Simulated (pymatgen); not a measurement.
# X-ray and neutron powder patterns of Ag₂CO₃

Ag₂CO₃, monoclinic, space group P2₁/m (No. 11); a = 3.255 Å, b = 9.553 Å, c = 4.852 Å and β = 92.0°. Both patterns were computed from this one structure by kinematic theory, for Co Kα radiation (1.7903 Å) and neutrons of 1.494 Å (nuclear scattering alone). The axis Q = 4π sin θ/λ doesn’t depend on the wavelength, so lines of the same planes stand at the same place.

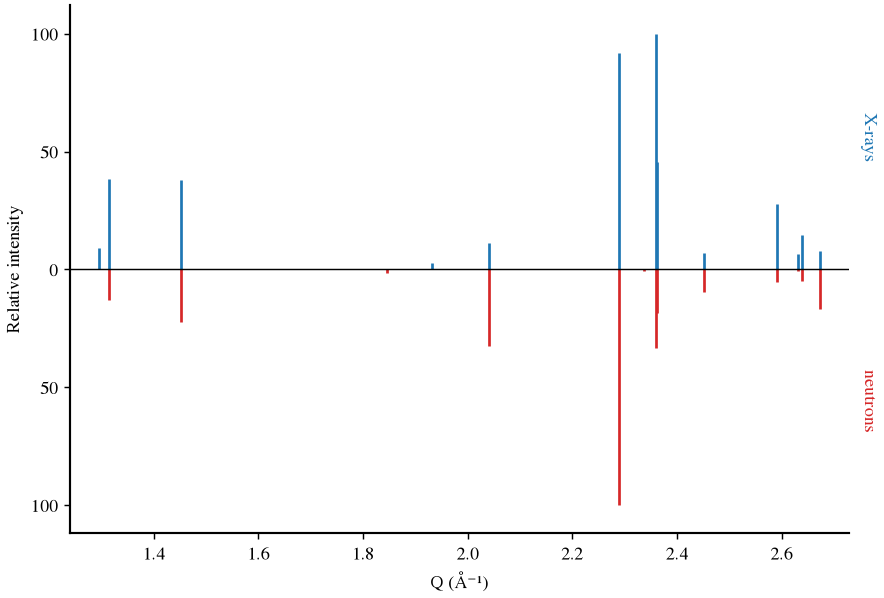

In the range that both cover, (031) (d = 2.662 Å) is the strongest line with X-rays and (101̄) (d = 2.745 Å) with neutrons. (031) goes from 100 % with X-rays to 34 % with neutrons. X-rays scatter from electrons, so Ag with 47 of them outweighs C with 6, and the atoms' scattering falls off towards high Q. Neutrons scatter from nuclei, without such a fall-off, and with scattering lengths that have nothing to do with the number of electrons: 5.9 fm for Ag, 5.8 fm for O and 6.6 fm for C. Both patterns are scaled to their strongest line in the range shown; lines under about 2 % are missing.

What the underlying runs cost (pymatgen, Ag2CO3), all on 1 thread of Arm Neoverse V1, shared host:

| run | wall time |
| --- | --- |
| X-ray powder pattern | 1.5 s |
| neutron powder pattern | 1.5 s |
